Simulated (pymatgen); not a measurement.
# ZnCrFeO₄ with part of its Fe replaced by Mn

ZnCrFeO₄ (space group Imma, No. 74), a = 6.013 Å, b = 6.038 Å and c = 8.506 Å (computed by DFT). Kinematic patterns for neutrons of 1.594 Å, with 30 % of the Fe atoms replaced at random by Mn. Each pattern is scaled to its strongest line.

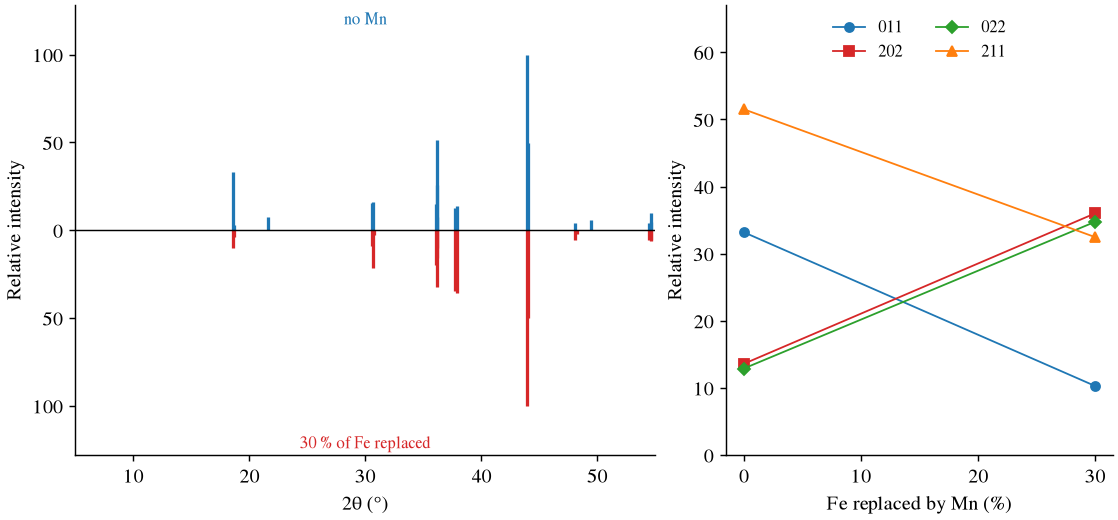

(011) at 18.63° changes most, from 33 % of the strongest line to 10 %. For neutrons Fe has a scattering length of 9.4 fm and Mn one of −3.7 fm, so the site's average goes to 5.5 fm. The cell was kept fixed, so the lines stay where they are; in a real solid solution the lattice constants would change too and shift them. The structure is taken as given: this run doesn't tell whether it is the form that the compound takes at room conditions.

Wall times of the underlying runs (pymatgen, neutron powder pattern, ZnCrFeO4): 2 runs, 1.3 s each, on 1 thread of Arm Neoverse V2, shared host.
